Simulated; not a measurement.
# Zone-centre vibrations of AgBr

AgBr (space group Fm3̄m, No. 225); a = 5.785 Å. The modes were computed with r²SCAN by linear response, at the computed lattice constants. Each line is drawn with a width of 4 cm⁻¹, chosen for the plot; the lines are those of transverse modes, and the longitudinal ones of polar modes lie higher.

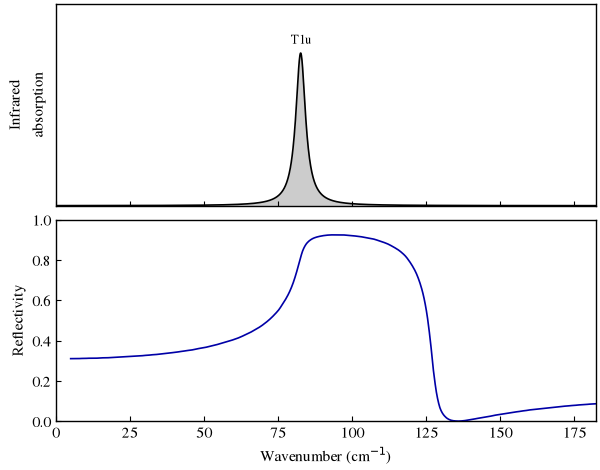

With two atoms in the primitive cell there are 3 optical modes. The two transverse ones lie at 82.6 cm⁻¹; the longitudinal one is lifted by its electric field. The vibrations raise the dielectric constant from 5.23 (electrons alone) to 12.37. By the Lyddane–Sachs–Teller relation the longitudinal partner of the single infrared mode then lies at 127 cm⁻¹. More than 80 % of the light is reflected from about 80 to 120 cm⁻¹: the reststrahlen band. The reflectivity treats each mode as an oscillator whose damping is assumed to be 2 % of its frequency.

Run time: 39 s on 4 threads of Arm Neoverse V1, shared host (DFPT phonons, r2SCAN, AgBr, 2 atoms, k-mesh 8×8×8, cutoff 500 eV).
